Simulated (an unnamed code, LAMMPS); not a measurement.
## Zr in place of Ti at several sites of amorphous TiO2 (84 atoms)

Aim: make Zr in place of Ti at several sites of amorphous TiO2 (84 atoms), relax each, and compare their energies.

Calculated with the unnamed code; Kohn-Sham DFT, revPBE, PAW (set soft_2), plane waves.

## (1) Set-up

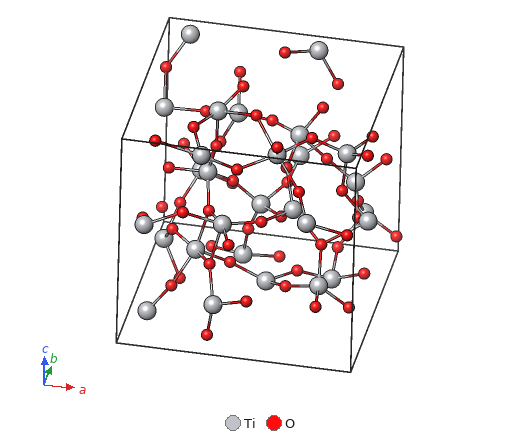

The starting structure, seen slightly off an axis (titanium light grey, oxygen red). Bonds to atoms that aren't drawn are left out. Some periodic images of atoms are drawn too.

The cell holds 84 atoms: 28 Ti and 56 O. Cell: a = 10.458 Å, b = 10.458 Å, c = 10.458 Å, α = 90.0°, β = 90.0°, γ = 90.0°. 84 atoms (28 Ti, 56 O) placed at random at 3.55 g/cm³, melted at 5000 K for 10 ps at fixed volume with the Morse and Coulomb pair potential with partial charges (Pedone, Malavasi, Menziani, Cormack and Segre, J. Phys. Chem. B 110, 11780 (2006)). Quenched from 5000 K to 300 K at 10 K/ps and fixed volume, held 10 ps at zero pressure.

Limits known from the start: The quench rate of 10 K/ps is many orders above laboratory rates, so the cell is likely richer in defects and strain than a real sample. The starting topology of bonds comes from the classical model, and needn't be the one that DFT or experiment would give. Only the Γ point is sampled, in a cell whose shortest periodic width is 10 Å.

## (2) Single point at the start

The forces at the start show how far the geometry lies from a minimum of this functional.

File input.yaml:

```yaml
crystal:
  lattice:
    - [10.45772, 0.0, 0.0]
    - [0.0, 10.45772, 0.0]
    - [0.0, 0.0, 10.45772]
  atoms:
    - { symbol: Ti, position: [0.18152, 0.85292, 0.36673] }
    - { symbol: Ti, position: [0.39905, 0.20333, 0.51853] }
    - { symbol: Ti, position: [0.39555, 0.06116, 0.20822] }
    - { symbol: Ti, position: [0.64907, 0.94877, 0.9627] }
    - { symbol: Ti, position: [0.80441, 0.26299, 0.24014] }
    - { symbol: Ti, position: [0.04387, 0.70808, 0.74034] }
    - { symbol: Ti, position: [0.07916, 0.5936, 0.17082] }
    - { symbol: Ti, position: [0.08079, 0.1255, 0.51742] }
    - { symbol: Ti, position: [0.88162, 0.41809, 0.80617] }
    - { symbol: Ti, position: [0.26162, 0.34792, 0.28988] }
    - { symbol: Ti, position: [0.1076, 0.91155, 0.98653] }
    - { symbol: Ti, position: [0.31999, 0.46015, 0.90966] }
    - { symbol: Ti, position: [0.27374, 0.50786, 0.57715] }
    - { symbol: Ti, position: [0.07898, 0.25581, 0.01686] }
    - { symbol: Ti, position: [0.47727, 0.64742, 0.36399] }
    - { symbol: Ti, position: [0.7806, 0.67964, 0.02213] }
    - { symbol: Ti, position: [0.61369, 0.25975, 0.85655] }
    - { symbol: Ti, position: [0.58186, 0.94824, 0.43837] }
    - { symbol: Ti, position: [0.9747, 0.43488, 0.47929] }
    - { symbol: Ti, position: [0.54543, 0.44532, 0.11794] }
    - { symbol: Ti, position: [0.31523, 0.13257, 0.88597] }
    - { symbol: Ti, position: [0.38918, 0.74198, 0.04976] }
    - { symbol: Ti, position: [0.86112, 0.73204, 0.47748] }
    - { symbol: Ti, position: [0.86521, 0.93491, 0.20774] }
    - { symbol: Ti, position: [0.78645, 0.04519, 0.67247] }
    - { symbol: Ti, position: [0.63144, 0.66415, 0.71595] }
    - { symbol: Ti, position: [0.33463, 0.84226, 0.67456] }
    - { symbol: Ti, position: [0.65859, 0.41488, 0.50228] }
    - { symbol: O, position: [0.71886, 0.97899, 0.53628] }
    - { symbol: O, position: [0.7424, 0.70292, 0.59184] }
    - { symbol: O, position: [0.9285, 0.30196, 0.12861] }
    - { symbol: O, position: [0.98989, 0.31024, 0.87602] }
    - { symbol: O, position: [0.36993, 0.07977, 0.04576] }
    - { symbol: O, position: [0.63935, 0.12105, 0.97924] }
    - { symbol: O, position: [0.58778, 0.52304, 0.39362] }
    - { symbol: O, position: [0.54631, 0.01074, 0.27612] }
    - { symbol: O, position: [0.10676, 0.51397, 0.56908] }
    - { symbol: O, position: [0.13435, 0.4822, 0.29158] }
    - { symbol: O, position: [0.07795, 0.99207, 0.39758] }
    - { symbol: O, position: [0.72619, 0.66783, 0.86104] }
    - { symbol: O, position: [0.2183, 0.7229, 0.73742] }
    - { symbol: O, position: [0.45731, 0.19333, 0.80084] }
    - { symbol: O, position: [0.95908, 0.57299, 0.80961] }
    - { symbol: O, position: [0.35268, 0.18586, 0.32793] }
    - { symbol: O, position: [0.2998, 0.93726, 0.26918] }
    - { symbol: O, position: [0.11894, 0.72684, 0.27193] }
    - { symbol: O, position: [0.49332, 0.76821, 0.70532] }
    - { symbol: O, position: [0.31152, 0.97647, 0.79278] }
    - { symbol: O, position: [0.45993, 0.03249, 0.52676] }
    - { symbol: O, position: [0.92798, 0.63019, 0.09874] }
    - { symbol: O, position: [0.02284, 0.83333, 0.85965] }
    - { symbol: O, position: [0.79519, 0.34643, 0.39144] }
    - { symbol: O, position: [0.86411, 0.41898, 0.62193] }
    - { symbol: O, position: [0.30805, 0.37336, 0.47079] }
    - { symbol: O, position: [0.90476, 0.57881, 0.40064] }
    - { symbol: O, position: [0.12654, 0.08416, 0.9595] }
    - { symbol: O, position: [0.82704, 0.08645, 0.24493] }
    - { symbol: O, position: [0.24762, 0.29967, 0.91655] }
    - { symbol: O, position: [0.24081, 0.81581, 0.02423] }
    - { symbol: O, position: [0.5503, 0.28078, 0.50622] }
    - { symbol: O, position: [0.36148, 0.61555, 0.48105] }
    - { symbol: O, position: [0.98487, 0.76024, 0.59052] }
    - { symbol: O, position: [0.65044, 0.58885, 0.09868] }
    - { symbol: O, position: [0.41863, 0.68798, 0.21037] }
    - { symbol: O, position: [0.1801, 0.25157, 0.15836] }
    - { symbol: O, position: [0.49867, 0.37641, 0.96375] }
    - { symbol: O, position: [0.52588, 0.83964, 0.00049] }
    - { symbol: O, position: [0.23895, 0.15276, 0.58417] }
    - { symbol: O, position: [0.61017, 0.5013, 0.64936] }
    - { symbol: O, position: [0.95622, 0.07094, 0.62357] }
    - { symbol: O, position: [0.2597, 0.84656, 0.52036] }
    - { symbol: O, position: [0.72155, 0.19945, 0.72562] }
    - { symbol: O, position: [0.397, 0.60295, 0.9567] }
    - { symbol: O, position: [0.39494, 0.42386, 0.20223] }
    - { symbol: O, position: [0.16487, 0.51792, 0.03452] }
    - { symbol: O, position: [0.85617, 0.82339, 0.3305] }
    - { symbol: O, position: [0.76994, 0.85481, 0.07198] }
    - { symbol: O, position: [0.73334, 0.95285, 0.80864] }
    - { symbol: O, position: [0.65104, 0.32719, 0.17754] }
    - { symbol: O, position: [0.31486, 0.46657, 0.73411] }
    - { symbol: O, position: [0.00365, 0.93156, 0.11316] }
    - { symbol: O, position: [0.56193, 0.78437, 0.40192] }
    - { symbol: O, position: [0.73618, 0.38381, 0.88281] }
    - { symbol: O, position: [0.04563, 0.27806, 0.45542] }
kpoints:
  mp_grid: { grid: [1, 1, 1] }
hamiltonian:
  xc: revpbe
scf:
  occupations: { method: fixed }
output:
  forces: true
```

Launch:

```console
> dft run input.yaml --threads 4 --pin off --max-ram 8192MiB --backend cpu --events-out ev --progress --plain --runs-dir out
```

Numbers of over 12 decimals in the logs are rounded to 6 here.

The program printed:

```text
Engine: dft, x86_64-unknown-linux-gnu
Pseudopotentials: kind: paw
Pseudopotential: Ti, paw, valence charge 12, recommended cutoff 420 eV (normal), Ti.paw
Pseudopotential: O, paw, valence charge 6, recommended cutoff 420 eV (normal), O.paw
[... 5 lines on functional and potentials left out ...]
Crystal: 84 atoms, lattice volume = 1143.697 Å³
Basis set: ecut = 420 eV, 22335 PW (Γ), exchange–correlation on 144×144×144 points (8 copies of the dense FFT grid, shifted against one another)
Bands: 420, of which v1, the nominal top of the filled ones, is band 336 counted from 1 (335 counted from 0)
Symmetry: 1 space group operations
Space group: P1 (ITA 1), of the structure as read, at distance tolerance 1.0e-4 Å
k-points: 1
[... 7 lines on functional and potentials left out ...]
Initial density: superposition of atomic densities (neutral atoms: chi_scale 0, normalization atom), corrected by the library's trained network
Initial wavefunctions: pseudopotential atomic-orbital guess
Functional: x = revpbe(κ = 1.245, μ = 0.219515), c = pbe(β = 0.066725)
SCF iter   1: F=—  HF=-102027.161599 eV  |F-HF|=—  |Δ(HF+E_count)|=         —  Δρ=5.39e-3  dr2=3.35e-1  ethr=1.77e-3  ⟨swp⟩=4.0  Hψ=1287  notcnv=0  defer=80
preconditioner: auto → Resta (q_TF=auto, 2.497 Å⁻¹)  ε∞=6.5  [insulator: Δε(μ)=2.706 eV  Ē_g=9.881 eV  n_scr=304 (ndim 8)  ℏωp=23.2 eV  f_vac=0.121  ε∞_Penn≈6.5]
SCF iter   2: F=—  HF=-102027.132798 eV  |F-HF|=—  |Δ(HF+E_count)|=   2.88e-2  Δρ=2.91e-3  dr2=7.78e-2  ethr=4.98e-5  ⟨swp⟩=2.0  Hψ=674  notcnv=0  defer=82
SCF iter   3: F=—  HF=-102027.137257 eV  |F-HF|=—  |Δ(HF+E_count)|=   4.46e-3  Δρ=1.60e-3  dr2=3.47e-2  ethr=1.16e-5  ⟨swp⟩=3.0  Hψ=518  notcnv=0  defer=82
SCF iter   4: F=—  HF=-102027.141355 eV  |F-HF|=—  |Δ(HF+E_count)|=   4.10e-3  Δρ=6.40e-4  dr2=6.26e-3  ethr=5.17e-6  ⟨swp⟩=3.0  Hψ=519  notcnv=0  defer=82
SCF iter   5: F=—  HF=-102027.143312 eV  |F-HF|=—  |Δ(HF+E_count)|=   1.96e-3  Δρ=3.35e-4  dr2=1.49e-3  ethr=9.32e-7  ⟨swp⟩=2.0  Hψ=534  notcnv=0  defer=82
SCF iter   6: F=—  HF=-102027.144516 eV  |F-HF|=—  |Δ(HF+E_count)|=   1.20e-3  Δρ=1.73e-4  dr2=3.95e-4  ethr=2.22e-7  ⟨swp⟩=2.0  Hψ=545  notcnv=0  defer=82
SCF iter   7: F=—  HF=-102027.144899 eV  |F-HF|=—  |Δ(HF+E_count)|=   3.83e-4  Δρ=9.18e-5  dr2=1.11e-4  ethr=5.87e-8  ⟨swp⟩=2.0  Hψ=567  notcnv=0  defer=76
SCF iter   8: F=—  HF=-102027.144947 eV  |F-HF|=—  |Δ(HF+E_count)|=   4.76e-5  Δρ=3.67e-5  dr2=1.97e-5  ethr=1.65e-8  ⟨swp⟩=2.0  Hψ=518  notcnv=0  defer=75
SCF iter   9: F=—  HF=-102027.147144 eV  |F-HF|=—  |Δ(HF+E_count)|=   2.20e-3  Δρ=2.39e-5  dr2=7.58e-6  ethr=2.93e-9  ⟨swp⟩=2.0  Hψ=755  notcnv=0  defer=76
SCF iter  10: F=—  HF=-102027.147150 eV  |F-HF|=—  |Δ(HF+E_count)|=   5.50e-6  Δρ=1.20e-5  dr2=2.00e-6  ethr=1.13e-9  ⟨swp⟩=2.0  Hψ=567  notcnv=0  defer=76
SCF iter  11: F=—  HF=-102027.147151 eV  |F-HF|=—  |Δ(HF+E_count)|=   1.05e-6  Δρ=5.54e-6  dr2=4.45e-7  ethr=2.98e-10  ⟨swp⟩=2.0  Hψ=552  notcnv=0  defer=76
SCF iter  12: F=—  HF=-102027.147151 eV  |F-HF|=—  |Δ(HF+E_count)|=   3.52e-7  Δρ=3.14e-6  dr2=1.40e-7  ethr=6.63e-11  ⟨swp⟩=2.0  Hψ=518  notcnv=0  defer=76
SCF iter  13: F=-102027.147151 eV  HF=-102027.147151 eV  |F-HF|=8.59e-10  |Δ(HF+E_count)|=   1.23e-7  Δρ=2.03e-6  dr2=5.46e-8  ethr=1.49e-11  ⟨swp⟩=4.0  Hψ=1248  notcnv=0
SCF 1 converged in 13 iterations: F = -102027.147151 eV  dr2 = 5.46e-8
  greatest PAW one-centre occupation: 0.999 electrons in one spin orbital (limit 2), on the Ti atom at site 21 (counted from 0), in its partial waves of l = 0
SCF converged after 13 iterations
Free energy (F): -102027.147151 eV
Harris-Foulkes:  -102027.147151 eV  (|F-HF|=8.59e-10)
Internal energy: -102027.147151 eV  (E = F + TS)
E sigma→0 (E₀):  -102027.147151 eV
Fermi energy:    5.367808 eV
--- Per-component energies (eV) ---
  E_band       = -7643.276828
  E_kinetic    = 17503.728726
  E_local      = -58107.294247  (includes V_loc(G=0)·N_el)
  E_nonlocal   = 2735.326211
  E_hartree    = 22811.819476
  E_xc         = -6905.540527
  E_vxc        = -8719.970423  (∫ρ·V_xc dr)
  E_paw        = -38279.149500  (= ΣΔE_a)
  E_vpaw       = -6678.849854  (= ΣTr[D̂ρ^β])
  E_aug_tail   = 0.139334  (compensation charges beyond the density's cutoff)
  E_ewald      = -41784.251850
  E_core_change = -1.924775  (= ΣΔE_core)
  E_smearing   = -0.000000  (= −TS)
  E_closure    = 0.000000  (closes the sum)
  Σ components = -102027.147151   (vs F -102027.147151, Δ=0.00e0)
--- Forces (eV/Å), atoms counted from 1 ---
  atom   1  Ti     0.04326513     2.61403272     0.32247244
  atom   2  Ti    -2.03304007    -1.59674193    -1.33271394
  atom   3  Ti     0.21047056     0.35067316     2.67619574
  atom   4  Ti     1.68296272     1.50442958    -0.57199614
  atom   5  Ti     0.07339437     0.69612566    -1.57355587
  atom   6  Ti     0.63118566    -0.30946058     1.31122358
  atom   7  Ti     1.61707935    -1.89979398    -1.06733027
  atom   8  Ti     0.34355224    -1.96451894     0.23810567
  atom   9  Ti     0.34403406    -0.05136120    -2.27624133
  atom  10  Ti    -0.55934237     0.78775677    -1.62741041
  atom  11  Ti    -0.01335843     1.01735297    -2.04043831
  atom  12  Ti    -1.16720209    -0.97838558     0.09718866
  atom  13  Ti    -0.36245217    -0.72922757    -0.44283492
  atom  14  Ti     0.33305300    -0.40626199     0.88774247
[...]
atom  83  O     -0.76208712     0.96373600     1.11154122
  atom  84  O      0.05768152     0.06364549    -1.37668344
  max |Σ_I F_I| component: 3.54e-5 eV/Å
```

The job ended after 15 s (4 threads of Intel Xeon Platinum 8488C (Sapphire Rapids), shared host; peak memory 1.6 GiB).

The r.m.s. force at the start is 0.93 eV/Å.

## (3) Relaxation

The atoms are relaxed in the fixed cell, aiming at the force tolerance of the input.

File input.yaml:

```yaml
crystal:
  lattice:
    - [10.45772, 0.0, 0.0]
    - [0.0, 10.45772, 0.0]
    - [0.0, 0.0, 10.45772]
  atoms:
    [... the 84 atom lines of step 2 ...]
kpoints:
  mp_grid: { grid: [1, 1, 1] }
hamiltonian:
  xc: revpbe
scf:
  occupations: { method: fixed }
output:
  forces: true
relax:
  f_tol: 0.05
  max_steps: 120
```

The program printed:

```text
[...]
Crystal: 84 atoms, lattice volume = 1143.697 Å³
Basis set: ecut = 420 eV, 22335 PW (Γ), exchange–correlation on 144×144×144 points (8 copies of the dense FFT grid, shifted against one another)
Bands: 420, of which v1, the nominal top of the filled ones, is band 336 counted from 1 (335 counted from 0)
Symmetry: 1 space group operations
[...]
k-points: 1
[...]
SCF iter   1: F=—  HF=-102027.161599 eV  |F-HF|=—  |Δ(HF+E_count)|=         —  Δρ=5.39e-3  dr2=3.35e-1  ethr=1.77e-3  ⟨swp⟩=4.0  Hψ=1287  notcnv=0  defer=80
[...]
SCF iter   8: F=-102027.147140 eV  HF=-102027.147120 eV  |F-HF|=2.02e-5  |Δ(HF+E_count)|=   7.55e-5  Δρ=3.72e-5  dr2=1.99e-5  ethr=9.30e-9  ⟨swp⟩=2.0  Hψ=1244  notcnv=0
SCF 1 converged in 8 iterations: F = -102027.147140 eV  dr2 = 1.99e-5
[...]
relax step   1: F+E_penalty+E_count = -102027.14713984 eV  Δ(F+E_penalty+E_count) = +0.000e0 eV  max|allowed force component| = 2.731e0 eV/Å  Δτ_max = 0.0000 Å  (8 SCF iters, dr2 threshold 6.25e-5 eV, accepted)
[...]
relax step   2: F+E_penalty+E_count = -102031.24871779 eV  Δ(F+E_penalty+E_count) = -4.102e0 eV  max|allowed force component| = 1.345e0 eV/Å  Δτ_max = 0.1973 Å  (8 SCF iters, dr2 threshold 1.00e-4 eV, accepted)
[...]
relax step   3: F+E_penalty+E_count = -102032.63553453 eV  Δ(F+E_penalty+E_count) = -1.387e0 eV  max|allowed force component| = 6.638e-1 eV/Å  Δτ_max = 0.1541 Å  (8 SCF iters, dr2 threshold 1.00e-4 eV, accepted)
relax step   4: F+E_penalty+E_count = -102033.04050846 eV  Δ(F+E_penalty+E_count) = -4.050e-1 eV  max|allowed force component| = 2.543e-1 eV/Å  Δτ_max = 0.2000 Å  (8 SCF iters, dr2 threshold 1.00e-4 eV, accepted)
relax step   5: F+E_penalty+E_count = -102033.18756249 eV  Δ(F+E_penalty+E_count) = -1.471e-1 eV  max|allowed force component| = 1.689e-1 eV/Å  Δτ_max = 0.2000 Å  (9 SCF iters, dr2 threshold 9.49e-6 eV, accepted)
relax step   6: F+E_penalty+E_count = -102033.23769764 eV  Δ(F+E_penalty+E_count) = -5.014e-2 eV  max|allowed force component| = 1.701e-1 eV/Å  Δτ_max = 0.1366 Å  (9 SCF iters, dr2 threshold 4.19e-6 eV, accepted)
relax step   7: F+E_penalty+E_count = -102033.33453097 eV  Δ(F+E_penalty+E_count) = -9.683e-2 eV  max|allowed force component| = 2.158e-1 eV/Å  Δτ_max = 0.2000 Å  (9 SCF iters, dr2 threshold 1.28e-5 eV, accepted)
relax step   8: F+E_penalty+E_count = -102033.34742331 eV  Δ(F+E_penalty+E_count) = -1.289e-2 eV  max|allowed force component| = 2.151e-1 eV/Å  Δτ_max = 0.0564 Å  (7 SCF iters, dr2 threshold 4.66e-5 eV, accepted)
relax step   9: F+E_penalty+E_count = -102033.36378921 eV  Δ(F+E_penalty+E_count) = -1.637e-2 eV  max|allowed force component| = 9.910e-2 eV/Å  Δτ_max = 0.0514 Å  (7 SCF iters, dr2 threshold 4.59e-5 eV, accepted)
relax step  10: F+E_penalty+E_count = -102033.36167707 eV  Δ(F+E_penalty+E_count) = +2.112e-3 eV  max|allowed force component| = 9.670e-2 eV/Å  Δτ_max = 0.0535 Å  (11 SCF iters, rejected (line search))
relax step  11: F+E_penalty+E_count = -102033.36697003 eV  Δ(F+E_penalty+E_count) = -3.181e-3 eV  max|allowed force component| = 5.253e-2 eV/Å  Δτ_max = 0.0267 Å  (10 SCF iters, accepted)
relax step  12: F+E_penalty+E_count = -102033.35436451 eV  Δ(F+E_penalty+E_count) = +1.261e-2 eV  max|allowed force component| = 1.916e-1 eV/Å  Δτ_max = 0.0672 Å  (11 SCF iters, rejected (line search))
relax step  13: F+E_penalty+E_count = -102033.36353421 eV  Δ(F+E_penalty+E_count) = +3.436e-3 eV  max|allowed force component| = 9.366e-2 eV/Å  Δτ_max = 0.0336 Å  (10 SCF iters, rejected (line search))
[...]
relax step  14: F+E_penalty+E_count = -102033.36822762 eV  Δ(F+E_penalty+E_count) = -1.258e-3 eV  max|allowed force component| = 1.698e-2 eV/Å  Δτ_max = 0.0140 Å  (10 SCF iters, accepted)
SCF converged after 10 iterations
Free energy (F): -102033.368228 eV
[...]
Internal energy: -102033.368228 eV  (E = F + TS)
E sigma→0 (E₀):  -102033.368228 eV
Fermi energy:    5.087943 eV
[...]
--- Forces (eV/Å), atoms counted from 1 ---
  atom   1  Ti    -0.00565491    -0.00067254     0.00130970
  atom   2  Ti     0.00086609    -0.00095116    -0.00753826
  atom   3  Ti    -0.00480284    -0.00224661     0.01126972
  atom   4  Ti     0.00099655    -0.00302475    -0.00790070
  atom   5  Ti    -0.00528809     0.00165641     0.01037053
  atom   6  Ti     0.00418336     0.00368474    -0.00672682
  atom   7  Ti    -0.00186049     0.01171290     0.00295681
  atom   8  Ti     0.00162850    -0.00603967    -0.00435790
  atom   9  Ti    -0.00390005     0.01136213    -0.01075024
  atom  10  Ti     0.00503285    -0.01609643    -0.00250427
  atom  11  Ti    -0.00393135    -0.00593886     0.00060783
  atom  12  Ti     0.00317501     0.01698452    -0.00047351
  atom  13  Ti    -0.00136737     0.00409908    -0.00283731
  atom  14  Ti     0.00741897    -0.00745189     0.00036019
[...]
atom  83  O      0.00193379     0.00292086     0.00027572
  atom  84  O     -0.00596739    -0.00058870    -0.00369130
  max |Σ_I F_I| component: 1.56e-4 eV/Å
--- Relaxed structure (14 steps of the walk, 11 accepted, 0 SCFs on fresh bases) ---
  F+E_penalty+E_count = -102033.36822762 eV   max|allowed force component| = 1.698e-2 eV/Å
  atoms:
    - { symbol: Ti, position: [0.182216, 0.870462, 0.357194] }
    - { symbol: Ti, position: [0.386003, 0.207303, 0.535682] }
    - { symbol: Ti, position: [0.363026, 0.094554, 0.197888] }
    - { symbol: Ti, position: [0.666418, 0.939071, 0.946432] }
[...]
- { symbol: O, position: [0.050680, 0.260961, 0.459632] }
```

It took 92 s on 4 threads; peak memory 1.6 GiB.

The relaxation converged after 14 steps, 6.22 eV below its start, with a largest force component of 0.017 eV/Å.

(Part 1 of 4 ends here.)

[Logs are printed without paths, hosts, clocks, repeated set-up lines and the standing remarks that a program may print on its own settings, such as how far it seeks lower states.]

[Hosts, paths, dates, database ids (printed as entryN), source tags and the programs' standing remarks are cut or masked in the printed files.]
